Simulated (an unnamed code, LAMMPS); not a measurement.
**What do other settings change for liquid Si0.8Ge0.2 at 3000 K (137 atoms)?**

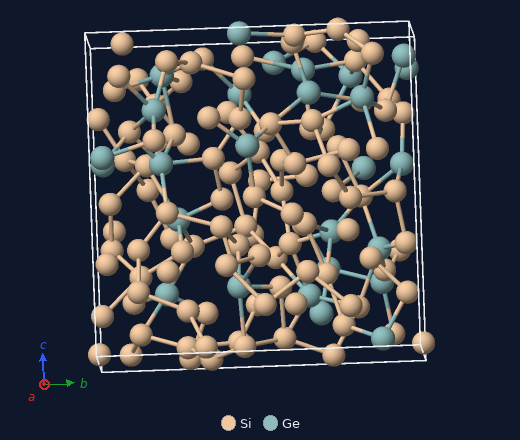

The cell (silicon light orange, germanium teal). Bonds to atoms that aren't drawn are left out. Some periodic images of atoms are drawn too.

Density of this cell: 2.92 g/cm³. The cell holds 137 atoms: 110 Si and 27 Ge. Its edges and angles: a = 14.208 Å, b = 14.208 Å, c = 14.208 Å, α = 90.0°, β = 90.0°, γ = 90.0°. 137 atoms (110 Si, 27 Ge) placed at random at 2.92 g/cm³, melted at 3500 K for 10 ps at fixed volume with the Tersoff potential (Tersoff, Phys. Rev. B 39, 5566 (1989)). Snapshot at the end of a hold of 5 ps at 3000 K and fixed volume.

Geometry: as built.

Reference run: Kohn-Sham DFT, PBE, PAW (set soft_2), plane waves (unnamed code), cutoff 420 eV, Γ point, gaussian smearing of 0.05 eV.

- r.m.s. force component: 1.099 eV/Å
- pressure: 1.536 GPa
- spacing of highest filled and lowest empty level: 0.0153 eV
- SCF cycles: 11
- time: 44 s on 4 threads of Intel Xeon Platinum 8488C (Sapphire Rapids), shared host

Variants, in no order:
A. support functions medium
B. cutoff 500 eV
C. cutoff 250 eV

**Question.** Rank the variants by how far their forces lie from the reference's, least first.

B, A, C.

```csv
variant,"Δ force, r.m.s. (meV/Å)",share of r.m.s. force (%)
B. cutoff 500 eV,0.062,0.0057
A. support functions medium,0.433,0.0394
C. cutoff 250 eV,22.0,2.00
```

[Logs are printed without paths, hosts, clocks, repeated set-up lines and the standing remarks that a program may print on its own settings, such as how far it seeks lower states.]

[Hosts, paths, dates, database ids (printed as entryN), source tags and the programs' standing remarks are cut or masked in the printed files.]
